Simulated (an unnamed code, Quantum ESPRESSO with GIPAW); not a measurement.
# Shieldings and field gradients in CH4N2O, part 2 of 2

Wanted: NMR shieldings and quadrupolar couplings for each site of CH4N2O.

Quantum ESPRESSO with GIPAW; PBEsol.

So far. Step 3 (Shieldings): An axis of order three or more runs through O, N(1), N(2) and C, so two principal values coincide and the skew is ±1. In this run the largest span is that of C (site symmetry 4mm), with principal values -83.9, -83.9 and 249.8 ppm. On O the most shielded direction lies along its short bond to C: a field along the bond can't mix the bonding orbital with those across it, so the paramagnetic term is smallest there.

**4. Field gradients**

Level of this step: DFT, PBEsol, plane-wave PAW, default files, scalar-relativistic, field gradients (unnamed code).

2H, 17O and 14N have a quadrupole moment, which couples to the field gradient and broadens the lines. The gradient is a property of the ground-state density and needs no response; it is taken from a second code that counts the whole PAW charge. C_Q = eQV_zz/h, with Q = 0.00285783 barn for 2H, -0.02558 barn for 17O, 0.02044 barn for 14N.

This step: DFT, PBEsol, plane-wave PAW, default files (PAW set soft_2), scalar-relativistic, field gradients (unnamed code), on the same atoms.

Contents of input.yaml:

```yaml
crystal:
  lattice:
    - [5.161888, 0.0, 0.0]
    - [0.0, 5.161888, 0.0]
    - [0.0, 0.0, 5.664139]
  atoms:
    - { symbol: O, position: [0.0, 0.5, 0.673178169] }
    - { symbol: O, position: [0.5, 0.0, 0.326821831] }
    - { symbol: "N", position: [0.0, 0.0, 0.0] }
    - { symbol: "N", position: [0.5, 0.5, 0.0] }
    - { symbol: "N", position: [0.0, 0.5, 0.2471804525] }
    - { symbol: "N", position: [0.5, 0.0, 0.7528195475] }
    - { symbol: C, position: [0.5, 0.0, 0.5389684356] }
    - { symbol: C, position: [0.0, 0.5, 0.4610315644] }
    - { symbol: H, position: [0.5, 0.3319369717, 0.8948605292] }
    - { symbol: H, position: [0.0, 0.8319369717, 0.1051394708] }
    - { symbol: H, position: [0.6680630283, 0.5, 0.1051394708] }
    - { symbol: H, position: [0.8319369717, 0.0, 0.8948605292] }
    - { symbol: H, position: [0.5, 0.6680630283, 0.8948605292] }
    - { symbol: H, position: [0.1680630283, 0.0, 0.8948605292] }
    - { symbol: H, position: [0.0, 0.1680630283, 0.1051394708] }
    - { symbol: H, position: [0.3319369717, 0.5, 0.1051394708] }
kpoints:
  mp_grid: { grid: [4, 4, 3] }
scf:
  occupations: { method: fixed }
hamiltonian:
  xc: pbesol
  pseudopotentials: { kind: paw, frozen_core: stored }
output:
  forces: false
  stress: false
  efg:
    quadrupole_moments_barn: { O: -0.02558, "N": 0.02044, H: 0.00285783 }
  write_density: true
  write_potential: true
  elf: true
  volumetric_format: npy
```

Run with:

```bash
dft run input.yaml --threads 4 --pin off --max-ram 16384MiB --backend cpu --events-out ev --progress --plain --runs-dir out
```

Log:

```text
[... set-up, SCF cycles and energies left out ...]
--- PAW observables at the nuclei: V_zz in 10²¹ V/m², potentials from the cell's mean, atoms counted from 1 ---
  atom   1  O  V_zz =    +8.981846   η = 0.0000   by run symmetry: allowed   C_q = -5.5555 MHz
  atom   2  O  V_zz =    +8.981846   η = 0.0000   by run symmetry: allowed   C_q = -5.5555 MHz
  atom   3  N  V_zz =    -0.118740   η = 0.0000   by run symmetry: allowed   C_q = -0.0587 MHz
  atom   4  N  V_zz =    -0.118740   η = 0.0000   by run symmetry: allowed   C_q = -0.0587 MHz
  atom   5  N  V_zz =    +0.366181   η = 0.0000   by run symmetry: allowed   C_q = +0.1810 MHz
  atom   6  N  V_zz =    +0.366181   η = 0.0000   by run symmetry: allowed   C_q = +0.1810 MHz
  atom   7  C  V_zz =    -2.766598   η = 0.0000   by run symmetry: allowed
  atom   8  C  V_zz =    -2.766598   η = 0.0000   by run symmetry: allowed
  atom   9  H  V_zz =    +2.450981   η = 0.0120   by run symmetry: allowed   C_q = +0.1694 MHz
  atom  10  H  V_zz =    +2.450981   η = 0.0120   by run symmetry: allowed   C_q = +0.1694 MHz
  atom  11  H  V_zz =    +2.450981   η = 0.0120   by run symmetry: allowed   C_q = +0.1694 MHz
  atom  12  H  V_zz =    +2.450981   η = 0.0120   by run symmetry: allowed   C_q = +0.1694 MHz
  atom  13  H  V_zz =    +2.450981   η = 0.0120   by run symmetry: allowed   C_q = +0.1694 MHz
  atom  14  H  V_zz =    +2.450981   η = 0.0120   by run symmetry: allowed   C_q = +0.1694 MHz
  atom  15  H  V_zz =    +2.450981   η = 0.0120   by run symmetry: allowed   C_q = +0.1694 MHz
  atom  16  H  V_zz =    +2.450981   η = 0.0120   by run symmetry: allowed   C_q = +0.1694 MHz
--- Band table (eV; the first three rows and the last of 12) ---
  k-point 0: bands = ["-20.6368", "-20.5752", "-17.3218", "-16.9204", "-15.8777", "-15.7021", "-7.2482", "-7.2482", "-6.9118", "-6.5843", "-6.5843", "-6.2710", "-6.1395", "-6.0917", "-4.4416", "-4.4416", "-4.0229", "-4.0229", "-3.4727", "-2.9445", "-0.8418", "-0.8418", "-0.2718", "-0.2718", "4.4877", "6.6929", "6.6929", "7.1470", "7.1470", "7.5426", "8.6947", "8.8964", "9.3164", "10.0446", "10.7242", "10.7242", "11.3421", "11.4071", "11.4071", "11.7469"]
  k-point 1: bands = ["-20.6304", "-20.5745", "-17.3522", "-16.9199", "-15.8795", "-15.6824", "-7.1859", "-7.1859", "-7.0350", "-6.5761", "-6.5761", "-6.2817", "-5.9514", "-5.8215", "-4.6046", "-4.6046", "-4.0991", "-4.0991", "-3.7368", "-3.2138", "-0.5898", "-0.5898", "-0.2402", "-0.2402", "5.0841", "6.4801", "6.4801", "7.2126", "7.2126", "7.7650", "8.2552", "9.4036", "9.6808", "10.3606", "10.3606", "10.4226", "10.4305", "11.7810", "11.8839", "11.8839"]
  k-point 2: bands = ["-20.6267", "-20.5832", "-17.2569", "-16.9676", "-15.8714", "-15.7411", "-7.3027", "-7.1558", "-6.9311", "-6.7947", "-6.6865", "-6.3617", "-5.9430", "-5.8579", "-4.4853", "-4.3842", "-4.2276", "-4.0891", "-3.2510", "-2.9127", "-0.7616", "-0.7292", "-0.3591", "-0.3131", "5.0521", "6.3975", "6.6489", "6.7363", "7.0471", "7.4996", "8.9130", "9.5149", "9.5952", "9.8629", "10.1929", "10.8547", "11.1027", "11.1122", "11.4249", "11.6574"]
  k-point 11: bands = ["-20.5997", "-20.5997", "-17.0627", "-17.0627", "-15.8858", "-15.8858", "-7.5894", "-7.5894", "-6.7961", "-6.7961", "-6.2233", "-6.2233", "-5.8554", "-5.8554", "-4.5499", "-4.5499", "-4.0800", "-4.0800", "-2.8148", "-2.8148", "-1.0213", "-1.0213", "-0.3364", "-0.3364", "6.2882", "6.2882", "6.8982", "6.8982", "7.1362", "7.1362", "8.8190", "8.8190", "10.1261", "10.1261", "10.3445", "10.3445", "10.6284", "10.6284", "11.7311", "11.7311"]

[the lines on potentials at the nuclei are left out]
```

Wall time 1.2 s (4 threads of Arm Neoverse V2, shared host); peak memory 0.46 GiB.

Among nuclei of half-integer spin the second-order effect is largest for 17O on O (spin 5/2, C_Q -5.56 MHz): at 9.4 T it moves the centre of gravity of the MAS line by -63 ppm from δ_iso, and by a quarter of that at twice the field, by δ_Q = −(3/40)(C_Q/ν0)²(1 + η²/3)[I(I+1) − 3/4]/[I²(2I−1)²] × 10⁶ ppm with ν0 = 54.3 MHz.

**5. NMR parameters by site**

Spectra are read against a reference compound, and shifts rise as shieldings fall. A slope other than one corrects for the functional's tendency to overstate or understate differences of shielding. For ¹H and ⁷Li, with little paramagnetic shielding, slope and scatter come mostly from geometry, vibration and the shape term.

Reference lines, from the same functional and files: 13C: δ = (162.2 − σ), zero at TMS, fitted to 6 measured values, from C, KHCO3, Li2CO3, MgCO3, Na2CO3 and SiC, with a scatter of 0.77 ppm r.m.s., on σ without the shape term; 1H: δ = (29.71 − σ) / 1.204, zero at TMS, fitted to 11 measured values, from Ca(BH4)2, Ca(OH)2, CsH2PO4, LiBH4, LiH, MgH2, NaH, NaOH and NH4H2PO4, with a scatter of 0.61 ppm r.m.s., with σ taken with the shape term of a sphere (6.8 ppm here). Kinds of site that fitted badly were split off after the misses were seen, so the scatter is that of the points kept.

Covalently bonded atoms count as neighbours within 1.18 times the sum of their radii. Otherwise a cation's neighbours lie within 1.2 times its shortest bond (1.3 for large cations, each anion's radius taken off where they differ), and an anion's are the cations that count it.

| site | atom no. | atoms in cell | surroundings | bonds (Å) | δ_iso (ppm) | C_Q (MHz) | η_Q |
| --- | --- | --- | --- | --- | --- | --- | --- |
| O | 1 | 2 | bound to C | 1.202 | - | -5.56 | 0.00 |
| N(1) | 3 | 2 | bound to H4 | 1.052 | - | -0.06 | 0.00 |
| N(2) | 5 | 2 | bound to C | 1.211 | - | 0.18 | 0.00 |
| C | 7 | 2 | CON | 1.20 to 1.21 | 134.9 | - | - |
| H | 9 | 8 | bound to N, H bond to N at 1.89 Å | 1.052 | 6.08 | 0.169 | 0.01 |

By surroundings the N shieldings are 1-coordinate: 147.3; 4-coordinate: 191.5 ppm.

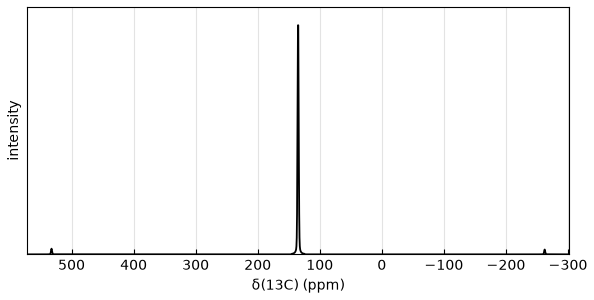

Simulated spectrum: 13C MAS at 30 kHz, 7.05 T (75.5 MHz), lines broadened by 2.0 ppm; rigid lattice, with dipolar and J couplings left out. Lines over 1.5 % of the strongest (ppm: area): 532.3: 0.02, 134.9: 1.00, -262.5: 0.02. Spinning sidebands lie 397.4 ppm apart.

Simulated spectrum, 1H MAS at 60 kHz, 11.7 T (498.2 MHz), lines broadened by 0.5 ppm; rigid lattice, with dipolar and J couplings left out: a single narrow line at 6.08 ppm.

**6. Result**

Each row names what was changed: another functional shows how far the paramagnetic term hangs on the exchange-correlation form; another cutoff tests the basis.

Changes of σ_iso (ppm) against the run above (PBEsol, cutoffs 55 and 340 Ry, mesh 4×4×3).

| run | f-sum miss | O | N(1) | N(2) | C | H |
| --- | --- | --- | --- | --- | --- | --- |
| LDA | 0.0018 | -2.7 | -2.1 | -5.2 | -4.8 | -0.20 |
| cutoffs 45 and 340 Ry (coarse on purpose) | 0.010 | -0.5 | -0.2 | -0.2 | +0.0 | -0.05 |

The largest move is -5.2 ppm, on N(2), from LDA.

**7. Outcome**

- 13C shift: 134.9 ppm
- 1H shift: 6.08 ppm
- 2H size of C_Q: 0.169 MHz
- 17O shielding without shape term: 184.8 ppm
- 17O size of C_Q: 5.56 MHz
- 15N shielding without shape term: 147.3, 191.5 ppm
- 14N size of C_Q: 0.18, 0.06 MHz

13C has one site (CON), with isotropic shift 134.9 ppm. 1H has one site (bound to N, H bond to N at 1.89 Å), with isotropic shift 6.08 ppm. A finer mesh and a higher cutoff were not carried through on these files. The run with cutoffs 45 and 340 Ry is off by 0.025 ppm on C, and by 0.55 ppm at most. The largest change with the functional is 5.2 ppm in absolute shielding; part of that drops out once each functional has its own reference line. Hydrogen's values are less sure: spans of ¹H carry errors of some ppm on PAW files, the bulk susceptibility matters on its narrow scale, and it is treated as a fixed classical nucleus at 0 K. In PBE checks against another PAW code, field gradients made this way came out (cores as stored) 4 to 9 % larger on O (three silicas and corundum) and 6 % smaller on Al (corundum alone). Groups such as NH4 often reorient fast at room temperature, which averages anisotropies and couplings that this rigid-lattice calculation keeps whole. This build of gipaw.x prints that it is not audited and that its numbers are no references by themselves. It also reports spline_ps as false although the input sets it; why was not traced. The field gradients use PAW files made for PBE.

[Banner, clock, file and message-heading lines were taken out of the pw.x and gipaw.x logs.]

[Logs are printed without paths, hosts, clocks, repeated set-up lines and the standing remarks that a program may print on its own settings, such as how far it seeks lower states.]

[Hosts, paths, dates, database ids (printed as entryN), source tags and the programs' standing remarks are cut or masked in the printed files.]

[Where no reference line passes its bar on scatter, no shift is given, so a measured shift of this compound may stand uncompared.]

[This study's Quantum ESPRESSO runs used a patched development version (8.0dev).]
